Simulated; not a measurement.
# Ir: geometry relaxation (part 1 of 2)

- system: Ir (slab, 16 atoms in the cell)
- method: DFT, PBE, dispersion d3bj, plane waves, PAW, no spin polarisation

The structure derives from an entry of the Crystallography Open Database. The input holds or restrains some coordinates. Forces given for the steps count only the free coordinates. Figures and captions count atoms from 1; the log counts them from 0 in places.

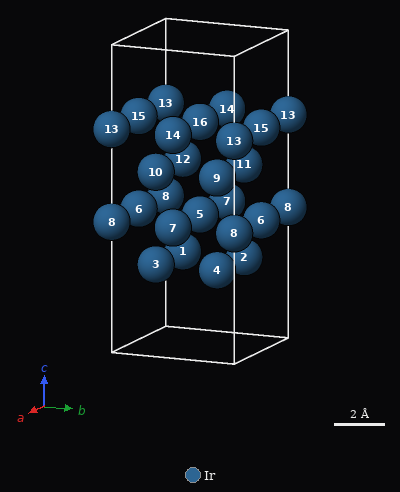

The input geometry (spheres-only view of the cell of the calculation, with the vacuum cut short, seen slightly off an axis; atoms are numbered from 1 in the order of the input). An atom can appear more than once, as a periodic image.

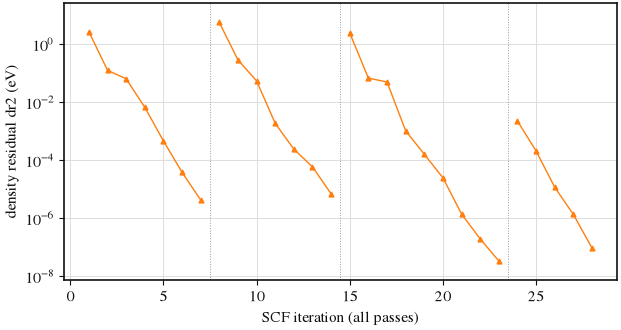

Convergence of the self-consistent field: density residual dr2 against the SCF iteration. The dotted lines part the SCF passes of the relaxation: geometry steps, rejected trials and re-solves on a re-selected basis. The passes take 7, 7, 9 and 5 iterations.

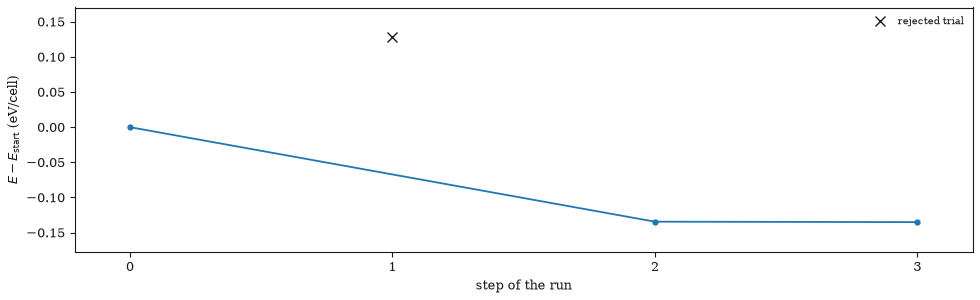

Progress of the restrained relaxation, step by step (the first geometry is step 0 here and step 1 in the log).

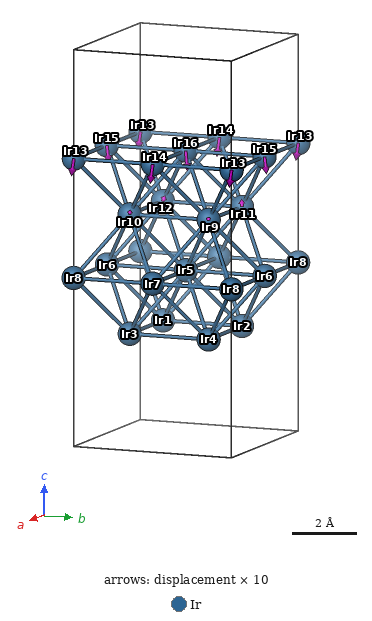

The starting structure with the displacements as pink arrows, magnified 10 times (ball-and-stick view of the cell of the calculation, with the vacuum cut short, seen slightly off an axis). Ir16 moves most: 0.067 Å. The cell stays as it was. Among the contacts that change: Ir11–Ir13 2.725 → 2.662 Å, Ir10–Ir15 2.723 → 2.662 Å, Ir10–Ir13 2.706 → 2.662 Å, Ir12–Ir13 2.705 → 2.662 Å. After 3 geometry steps the energy has fallen by 0.135 eV per cell of the calculation. The largest force component goes from 0.88 to 0.0022 eV/Å. The line search rejected the trial step at point 1 (counted from 0) and went back. (Atoms are counted from 1 in the order of the input.)

The input that produced these results follows, with the program's output.

Input file:
```yaml
crystal:
  lattice:
    - [5.4313155574, 0.0, 0.0]
    - [0.0, 5.4313155574, 0.0]
    - [0.0, 0.0, 22.7607800921]
  atoms:
    - { symbol: Ir, position: [0.25, 0.25, 0.3734494145] }
    - { symbol: Ir, position: [0.25, 0.75, 0.3734494145] }
    - { symbol: Ir, position: [0.75, 0.25, 0.3734494145] }
    - { symbol: Ir, position: [0.75, 0.75, 0.3734494145] }
    - { symbol: Ir, position: [0.5, 0.5, 0.4578164715] }
    - { symbol: Ir, position: [0.5, 0.0, 0.4578164715] }
    - { symbol: Ir, position: [0.0, 0.5, 0.4578164715] }
    - { symbol: Ir, position: [0.0, 0.0, 0.4578164715] }
    - { symbol: Ir, position: [0.75, 0.75, 0.5421835285] }
    - { symbol: Ir, position: [0.75, 0.25, 0.5421835285] }
    - { symbol: Ir, position: [0.25, 0.75, 0.5421835285] }
    - { symbol: Ir, position: [0.25, 0.25, 0.5421835285] }
    - { symbol: Ir, position: [0.0, 0.0, 0.6265505855] }
    - { symbol: Ir, position: [0.0, 0.5, 0.6265505855] }
    - { symbol: Ir, position: [0.5, 0.0, 0.6265505855] }
    - { symbol: Ir, position: [0.5, 0.5, 0.6265505855] }
  symmetry: { detect: false }
basis:
  ecutwfc: 420
  xc_grid: 1
kpoints:
  mp_grid: { grid: [6, 6, 1] }
hamiltonian:
  xc: pbe
  dispersion: d3bj
scf:
  occupations: { method: gaussian, width: 0.1 }
output:
  forces: true
  eigenvalues: true
relax:
  adjacent_minimum: "off"
  f_tol: 0.03
  max_steps: 70
  constraints: [{ sites: [0, 1, 2, 3, 4, 5, 6, 7] }]
efield:
  axis: 3
  dipole_correction: true
  ramp_width: 0.04
```

Launch command:
```bash
dft run input.yaml --threads 4 --pin off --max-ram 10240MiB --backend cpu --events-out ev --progress --plain --runs-dir out
```

The program's output:
```
the start keeps a symmetry that the run doesn't impose, so 8 atoms are moved at random by 1.00e-2 Å, to let the relaxation leave a saddle point. relax.escape_saddle: false keeps them in place
Engine: dft, x86_64-unknown-linux-gnu
Pseudopotentials: kind: paw
Pseudopotential: Ir, paw, valence charge 17, recommended cutoff 420 eV (normal), Ir.paw
Functional definition: PBE
  parameter kappa = 0.804
  parameter beta = 0.06672455060314922
  exchange = pbe_x(kappa = kappa, mu = beta*pi^2/3)
  correlation = pbe_c(beta = beta)
Crystal: 16 atoms, lattice volume = 671.425 Å³
Basis set: ecut = 420 eV, 13057 PW (Γ)
Bands: 164, of which v1, the nominal top of the filled ones, is band 136 counted from 1 (135 counted from 0)
Symmetry: 1 space group operations
k-points: 20 of 36 (time reversal used)
Non-local potential: Ir, projectors of the file, l = 0: 3, l = 1: 2, l = 2: 2, l = 3: 1
PAW form: soft (Blöchl's): semilocal exchange-correlation on the pseudo side does not see the compensation charge
PAW one-centre angular grid: Ir, 590 points (default); XC on 64 Gauss nodes
Initial density: superposition of atomic densities (neutral atoms: chi_scale 0, normalization atom), corrected by the library's trained network
Initial wavefunctions: pseudopotential atomic-orbital guess
Functional: x = pbe(κ = 0.804, μ = 0.2195149727645171), c = pbe(β = 0.06672455060314922)
SCF iter   1: F=—  HF=-190962.165193 eV  |F-HF|=—  |Δ(HF+E_count)|=         —  Δρ=7.57e-3  dr2=2.72e0  ethr=1.77e-3  p=-0.000 e·Å  D=-8.36e-5 V/Å  ΔV_dip=0.00 eV  dr2_dipole=2.21e-5  V_vac-E_F(+/−)=5.13/5.13 eV  ⟨swp⟩=7.4  Hψ=13474  notcnv=0  defer=65
efield: sawtooth ramp at fractional position 0.9802 (placed from the atoms, in the widest stretch of the axis that holds none; the zero of the levels goes with the place), width 0.0400; the density the first Hamiltonian is built on has a dipole p = -0.000 e·Å; the dipole correction subtracts the counter field D = -8.36e-5 V/Å, which shifts the + side's vacuum level by +0.00 eV against the − side's; the planar-averaged density in the ramp window peaks in size at 2.9e-6 e/Å³
preconditioner: auto → LDOS  [metal: Δε(μ)=0.019 eV  Ē_g=5.878 eV  σ=0.100 eV  W_gap=0.11  n_scr=140 (ndim 8)  ℏωp=17.2 eV  f_vac=0.587  D(μ)=20.72/eV (n_scr^D=140)  β→1.0]
SCF iter   2: F=—  HF=-190962.087900 eV  |F-HF|=—  |Δ(HF+E_count)|=   7.73e-2  Δρ=3.45e-3  dr2=1.27e-1  ethr=1.00e-3  p=-0.000 e·Å  D=-1.12e-4 V/Å  ΔV_dip=0.00 eV  dr2_dipole=1.02e-5  V_vac-E_F(+/−)=5.52/5.52 eV  ⟨swp⟩=2.0  Hψ=4327  notcnv=0  defer=302
SCF iter   3: F=—  HF=-190962.078814 eV  |F-HF|=—  |Δ(HF+E_count)|=   9.09e-3  Δρ=1.61e-3  dr2=6.46e-2  ethr=4.67e-5  p=0.000 e·Å  D=3.17e-5 V/Å  ΔV_dip=-0.00 eV  dr2_dipole=7.97e-6  V_vac-E_F(+/−)=5.45/5.45 eV  ⟨swp⟩=3.0  Hψ=6412  notcnv=0  defer=302
SCF iter   4: F=—  HF=-190962.069060 eV  |F-HF|=—  |Δ(HF+E_count)|=   9.75e-3  Δρ=5.80e-4  dr2=6.72e-3  ethr=2.38e-5  p=-0.000 e·Å  D=-1.50e-5 V/Å  ΔV_dip=0.00 eV  dr2_dipole=1.92e-6  V_vac-E_F(+/−)=5.50/5.50 eV  ⟨swp⟩=2.0  Hψ=4408  notcnv=0  defer=302
SCF iter   5: F=—  HF=-190962.067368 eV  |F-HF|=—  |Δ(HF+E_count)|=   1.69e-3  Δρ=1.26e-4  dr2=4.68e-4  ethr=2.47e-6  p=-0.000 e·Å  D=-1.79e-5 V/Å  ΔV_dip=0.00 eV  dr2_dipole=1.62e-7  V_vac-E_F(+/−)=5.52/5.52 eV  ⟨swp⟩=2.0  Hψ=4529  notcnv=0  defer=234
SCF iter   6: F=—  HF=-190962.067310 eV  |F-HF|=—  |Δ(HF+E_count)|=   5.76e-5  Δρ=4.82e-5  dr2=3.85e-5  ethr=1.72e-7  p=-0.000 e·Å  D=-2.40e-5 V/Å  ΔV_dip=0.00 eV  dr2_dipole=1.15e-8  V_vac-E_F(+/−)=5.53/5.53 eV  ⟨swp⟩=2.8  Hψ=5020  notcnv=0  defer=226
SCF iter   7: F=-190962.067304 eV  HF=-190962.067304 eV  |F-HF|=3.12e-7  |Δ(HF+E_count)|=   6.40e-6  Δρ=1.95e-5  dr2=4.27e-6  ethr=8.27e-9  p=-0.000 e·Å  D=-2.32e-5 V/Å  ΔV_dip=0.00 eV  dr2_dipole=3.79e-10  V_vac-E_F(+/−)=5.54/5.54 eV  ⟨swp⟩=15.8  Hψ=16304  notcnv=0
SCF 1 converged in 7 iterations: F = -190962.067304 eV  dr2 = 4.27e-6
  greatest PAW one-centre occupation: 1.000 electrons in one spin orbital (limit 2), on the Ir atom at site 7 (counted from 0), in its partial waves of l = 0
relax step   1: F+E_penalty+E_count = -190962.06730418 eV  Δ(F+E_penalty+E_count) = +0.000e0 eV  max|allowed force component| = 8.828e-1 eV/Å  Δτ_max = 0.0000 Å  (7 SCF iters, dr2 threshold 2.25e-5 eV, accepted)
Initial density: handed on by an earlier stage of this run
Initial wavefunctions: those handed on with the density
iter 1 solved again at ethr=2.18e-3 eV; its pass at ethr=3.10e-3 eV (dr2=5.92e0 eV) is discarded
SCF iter   1: F=—  HF=-190962.083609 eV  |F-HF|=—  |Δ(HF+E_count)|=         —  Δρ=1.03e-2  dr2=5.66e0  ethr=2.18e-3  p=-0.000 e·Å  D=-2.19e-5 V/Å  ΔV_dip=0.00 eV  dr2_dipole=1.97e0  V_vac-E_F(+/−)=5.49/5.49 eV  ⟨swp⟩=1.4  Hψ=10789  notcnv=0  defer=268
efield: sawtooth ramp at fractional position 0.9802 (handed on by an earlier solve), width 0.0400; the density the first Hamiltonian is built on has a dipole p = -0.000 e·Å; the dipole correction subtracts the counter field D = -2.19e-5 V/Å, which shifts the + side's vacuum level by +0.00 eV against the − side's; the planar-averaged density in the ramp window peaks in size at 3.3e-6 e/Å³
preconditioner: auto → LDOS  [metal: Δε(μ)=0.006 eV  Ē_g=6.162 eV  σ=0.100 eV  W_gap=0.03  n_scr=140 (ndim 8)  ℏωp=17.2 eV  f_vac=0.596  D(μ)=23.55/eV (n_scr^D=166)  β→1.0]
SCF iter   2: F=—  HF=-190962.005561 eV  |F-HF|=—  |Δ(HF+E_count)|=   7.80e-2  Δρ=4.16e-3  dr2=2.89e-1  ethr=2.08e-3  p=0.018 e·Å  D=4.81e-3 V/Å  ΔV_dip=-0.11 eV  dr2_dipole=1.13e-2  V_vac-E_F(+/−)=5.45/5.56 eV  ⟨swp⟩=2.0  Hψ=4491  notcnv=0  defer=271
SCF iter   3: F=—  HF=-190961.953230 eV  |F-HF|=—  |Δ(HF+E_count)|=   5.23e-2  Δρ=1.81e-3  dr2=5.46e-2  ethr=1.06e-4  p=0.003 e·Å  D=8.98e-4 V/Å  ΔV_dip=-0.02 eV  dr2_dipole=3.08e-3  V_vac-E_F(+/−)=5.53/5.55 eV  ⟨swp⟩=2.5  Hψ=5677  notcnv=0  defer=282
SCF iter   4: F=—  HF=-190961.939661 eV  |F-HF|=—  |Δ(HF+E_count)|=   1.36e-2  Δρ=3.46e-4  dr2=1.87e-3  ethr=2.01e-5  p=0.007 e·Å  D=1.86e-3 V/Å  ΔV_dip=-0.04 eV  dr2_dipole=1.05e-4  V_vac-E_F(+/−)=5.51/5.55 eV  ⟨swp⟩=2.5  Hψ=5679  notcnv=0  defer=282
SCF iter   5: F=—  HF=-190961.939115 eV  |F-HF|=—  |Δ(HF+E_count)|=   5.46e-4  Δρ=1.52e-4  dr2=2.42e-4  ethr=6.86e-7  p=0.005 e·Å  D=1.33e-3 V/Å  ΔV_dip=-0.03 eV  dr2_dipole=4.23e-7  V_vac-E_F(+/−)=5.52/5.55 eV  ⟨swp⟩=2.6  Hψ=5470  notcnv=0  defer=285
SCF iter   6: F=—  HF=-190961.939189 eV  |F-HF|=—  |Δ(HF+E_count)|=   7.44e-5  Δρ=6.01e-5  dr2=5.94e-5  ethr=8.89e-8  p=0.003 e·Å  D=9.40e-4 V/Å  ΔV_dip=-0.02 eV  dr2_dipole=8.66e-7  V_vac-E_F(+/−)=5.53/5.55 eV  ⟨swp⟩=2.4  Hψ=4738  notcnv=0  defer=285
SCF iter   7: F=-190961.939198 eV  HF=-190961.939200 eV  |F-HF|=1.92e-6  |Δ(HF+E_count)|=   1.12e-5  Δρ=2.29e-5  dr2=6.97e-6  ethr=1.79e-8  p=0.003 e·Å  D=7.90e-4 V/Å  ΔV_dip=-0.02 eV  dr2_dipole=2.52e-7  V_vac-E_F(+/−)=5.53/5.55 eV  ⟨swp⟩=17.1  Hψ=15774  notcnv=0
SCF 2 converged in 7 iterations: F = -190961.939198 eV  dr2 = 6.97e-6
  greatest PAW one-centre occupation: 1.000 electrons in one spin orbital (limit 2), on the Ir atom at site 10 (counted from 0), in its partial waves of l = 0
relax step   2: F+E_penalty+E_count = -190961.93919838 eV  Δ(F+E_penalty+E_count) = +1.281e-1 eV  max|allowed force component| = 1.508e0 eV/Å  Δτ_max = 0.1849 Å  (7 SCF iters, dr2 threshold 4.87e-5 eV, rejected (line search))
iter 1 solved again at ethr=7.80e-4 eV; its pass at ethr=3.10e-3 eV (dr2=2.12e0 eV) is discarded
SCF iter   1: F=—  HF=-190962.257476 eV  |F-HF|=—  |Δ(HF+E_count)|=         —  Δρ=6.66e-3  dr2=2.46e0  ethr=7.80e-4  p=0.003 e·Å  D=7.89e-4 V/Å  ΔV_dip=-0.02 eV  dr2_dipole=8.69e-1  V_vac-E_F(+/−)=5.56/5.58 eV  ⟨swp⟩=1.9  Hψ=10396  notcnv=0  defer=276
efield: sawtooth ramp at fractional position 0.9802 (handed on by an earlier solve), width 0.0400; the density the first Hamiltonian is built on has a dipole p = 0.003 e·Å; the dipole correction subtracts the counter field D = 7.89e-4 V/Å, which shifts the + side's vacuum level by -0.02 eV against the − side's; the planar-averaged density in the ramp window peaks in size at 3.1e-6 e/Å³
eigensolver tolerance schedule calibrated: the retry pair's looser diagonalisation under-reported the residual by θ = 0.14 (0.23/decade); ethr = c·dr2/N_el runs at the constant in force after the calibration composes with the one it found (an armed cap, an earlier calibration), c = 1.9e-2
preconditioner: auto → LDOS  [metal: Δε(μ)=0.017 eV  Ē_g=6.023 eV  σ=0.100 eV  W_gap=0.09  n_scr=140 (ndim 8)  ℏωp=17.2 eV  f_vac=0.590  D(μ)=23.36/eV (n_scr^D=166)  β→1.0]
SCF iter   2: F=—  HF=-190962.215061 eV  |F-HF|=—  |Δ(HF+E_count)|=   4.24e-2  Δρ=2.03e-3  dr2=6.79e-2  ethr=1.75e-4  p=-0.007 e·Å  D=-1.92e-3 V/Å  ΔV_dip=0.04 eV  dr2_dipole=3.77e-3  V_vac-E_F(+/−)=5.58/5.54 eV  ⟨swp⟩=2.1  Hψ=4509  notcnv=0  defer=276
SCF iter   3: F=—  HF=-190962.215909 eV  |F-HF|=—  |Δ(HF+E_count)|=   8.48e-4  Δρ=1.74e-3  dr2=5.02e-2  ethr=4.83e-6  p=0.003 e·Å  D=7.43e-4 V/Å  ΔV_dip=-0.02 eV  dr2_dipole=7.60e-6  V_vac-E_F(+/−)=5.54/5.55 eV  ⟨swp⟩=3.0  Hψ=7050  notcnv=0  defer=276
SCF iter   4: F=—  HF=-190962.202420 eV  |F-HF|=—  |Δ(HF+E_count)|=   1.35e-2  Δρ=2.60e-4  dr2=1.04e-3  ethr=3.57e-6  p=-0.001 e·Å  D=-2.51e-4 V/Å  ΔV_dip=0.01 eV  dr2_dipole=5.00e-5  V_vac-E_F(+/−)=5.55/5.55 eV  ⟨swp⟩=2.5  Hψ=5479  notcnv=0  defer=276
SCF iter   5: F=—  HF=-190962.202391 eV  |F-HF|=—  |Δ(HF+E_count)|=   2.88e-5  Δρ=1.06e-4  dr2=1.62e-4  ethr=7.37e-8  p=0.001 e·Å  D=1.71e-4 V/Å  ΔV_dip=-0.00 eV  dr2_dipole=5.27e-6  V_vac-E_F(+/−)=5.54/5.55 eV  ⟨swp⟩=3.0  Hψ=7074  notcnv=0  defer=276
SCF iter   6: F=—  HF=-190962.201756 eV  |F-HF|=—  |Δ(HF+E_count)|=   6.35e-4  Δρ=3.98e-5  dr2=2.49e-5  ethr=1.16e-8  p=0.002 e·Å  D=4.29e-4 V/Å  ΔV_dip=-0.01 eV  dr2_dipole=4.93e-7  V_vac-E_F(+/−)=5.54/5.55 eV  ⟨swp⟩=3.0  Hψ=6314  notcnv=0  defer=276
SCF iter   7: F=—  HF=-190962.201760 eV  |F-HF|=—  |Δ(HF+E_count)|=   3.97e-6  Δρ=1.19e-5  dr2=1.41e-6  ethr=1.77e-9  p=0.002 e·Å  D=5.18e-4 V/Å  ΔV_dip=-0.01 eV  dr2_dipole=2.39e-8  V_vac-E_F(+/−)=5.54/5.55 eV  ⟨swp⟩=2.8  Hψ=5647  notcnv=0  defer=276
SCF iter   8: F=—  HF=-190962.201763 eV  |F-HF|=—  |Δ(HF+E_count)|=   2.31e-6  Δρ=3.61e-6  dr2=1.94e-7  ethr=1.00e-10  p=0.002 e·Å  D=5.50e-4 V/Å  ΔV_dip=-0.01 eV  dr2_dipole=2.38e-11  V_vac-E_F(+/−)=5.54/5.55 eV  ⟨swp⟩=2.9  Hψ=6226  notcnv=0  defer=276
SCF iter   9: F=-190962.201763 eV  HF=-190962.201763 eV  |F-HF|=5.93e-8  |Δ(HF+E_count)|=   5.77e-7  Δρ=1.29e-6  dr2=3.39e-8  ethr=7.12e-12  p=0.002 e·Å  D=5.59e-4 V/Å  ΔV_dip=-0.01 eV  dr2_dipole=4.50e-11  V_vac-E_F(+/−)=5.54/5.55 eV  ⟨swp⟩=15.7  Hψ=14881  notcnv=0
SCF 3 converged in 9 iterations: F = -190962.201763 eV  dr2 = 3.39e-8
  greatest PAW one-centre occupation: 1.000 electrons in one spin orbital (limit 2), on the Ir atom at site 11 (counted from 0), in its partial waves of l = 0
relax step   3: F+E_penalty+E_count = -190962.20176339 eV  Δ(F+E_penalty+E_count) = -1.345e-1 eV  max|allowed force component| = 7.135e-2 eV/Å  Δτ_max = 0.0687 Å  (9 SCF iters, accepted)
SCF iter   1: F=—  HF=-190962.203111 eV  |F-HF|=—  |Δ(HF+E_count)|=         —  Δρ=2.40e-4  dr2=2.26e-3  ethr=9.61e-6  p=0.002 e·Å  D=5.59e-4 V/Å  ΔV_dip=-0.01 eV  dr2_dipole=7.49e-4  V_vac-E_F(+/−)=5.54/5.55 eV  ⟨swp⟩=2.0  Hψ=5001  notcnv=0  defer=11
efield: sawtooth ramp at fractional position 0.9802 (handed on by an earlier solve), width 0.0400; the density the first Hamiltonian is built on has a dipole p = 0.002 e·Å; the dipole correction subtracts the counter field D = 5.59e-4 V/Å, which shifts the + side's vacuum level by -0.01 eV against the − side's; the planar-averaged density in the ramp window peaks in size at 2.9e-6 e/Å³
preconditioner: auto → LDOS  [metal: Δε(μ)=0.027 eV  Ē_g=6.021 eV  σ=0.100 eV  W_gap=0.15  n_scr=140 (ndim 8)  ℏωp=17.2 eV  f_vac=0.590  D(μ)=24.54/eV (n_scr^D=182)  β→1.0]
SCF iter   2: F=—  HF=-190962.203083 eV  |F-HF|=—  |Δ(HF+E_count)|=   2.77e-5  Δρ=1.24e-4  dr2=2.09e-4  ethr=8.32e-7  p=0.002 e·Å  D=4.40e-4 V/Å  ΔV_dip=-0.01 eV  dr2_dipole=1.87e-7  V_vac-E_F(+/−)=5.54/5.55 eV  ⟨swp⟩=2.0  Hψ=5082  notcnv=0  defer=11
SCF iter   3: F=—  HF=-190962.203056 eV  |F-HF|=—  |Δ(HF+E_count)|=   2.71e-5  Δρ=2.91e-5  dr2=1.18e-5  ethr=7.68e-8  p=0.002 e·Å  D=5.16e-4 V/Å  ΔV_dip=-0.01 eV  dr2_dipole=7.87e-7  V_vac-E_F(+/−)=5.54/5.55 eV  ⟨swp⟩=3.2  Hψ=6294  notcnv=0  defer=11
SCF iter   4: F=—  HF=-190962.202385 eV  |F-HF|=—  |Δ(HF+E_count)|=   6.71e-4  Δρ=9.99e-6  dr2=1.36e-6  ethr=4.34e-9  p=0.002 e·Å  D=5.25e-4 V/Å  ΔV_dip=-0.01 eV  dr2_dipole=1.35e-7  V_vac-E_F(+/−)=5.54/5.55 eV  ⟨swp⟩=2.1  Hψ=5072  notcnv=0  defer=11
SCF iter   5: F=-190962.202386 eV  HF=-190962.202386 eV  |F-HF|=1.89e-7  |Δ(HF+E_count)|=   5.44e-7  Δρ=2.97e-6  dr2=9.47e-8  ethr=3.68e-11  p=0.002 e·Å  D=5.33e-4 V/Å  ΔV_dip=-0.01 eV  dr2_dipole=4.62e-10  V_vac-E_F(+/−)=5.54/5.55 eV  ⟨swp⟩=10.8  Hψ=16945  notcnv=0
SCF 4 converged in 5 iterations: F = -190962.202386 eV  dr2 = 9.47e-8
relax step   4: F+E_penalty+E_count = -190962.20238572 eV  Δ(F+E_penalty+E_count) = -6.223e-4 eV  max|allowed force component| = 2.192e-3 eV/Å  Δτ_max = 0.0031 Å  (5 SCF iters, accepted)
WARN: the relaxation ended near the 32 symmetry operations of its rattled start. A stable structure does so, and so can a saddle point along a move or strain that wasn't checked. `relax.random_displacement` or `relax.escape_saddle: true` tries the moves, and a distorted `crystal.lattice` a strain
SCF converged after 5 iterations
Free energy (F): -190962.202386 eV
Harris-Foulkes:  -190962.202386 eV  (|F-HF|=1.89e-7)
Internal energy: -190962.079595 eV  (E = F + TS)
E sigma→0 (E₀):  -190962.140990 eV
Entropy (-TS):   -0.122791 eV (-7.674 meV/atom)
Fermi energy:    4.990752 eV
Dipole field:    D = 0.000549 V/Å  (p = 0.002036 e·Å, saw-weighted, corrected)
Work function:   Φ+ = 5.5363 eV   Φ− = 5.5487 eV
Levels:          The Fermi level and band energies are counted from a zero that moves with the ramp; work functions are not
```

Run time: a run of the calculation behind this (16 atoms in its input) needed 2.1 min (wall time) on 4 threads of Arm Neoverse V2, with a peak memory of 2.5 GiB. The host was shared, and the program was a development build.
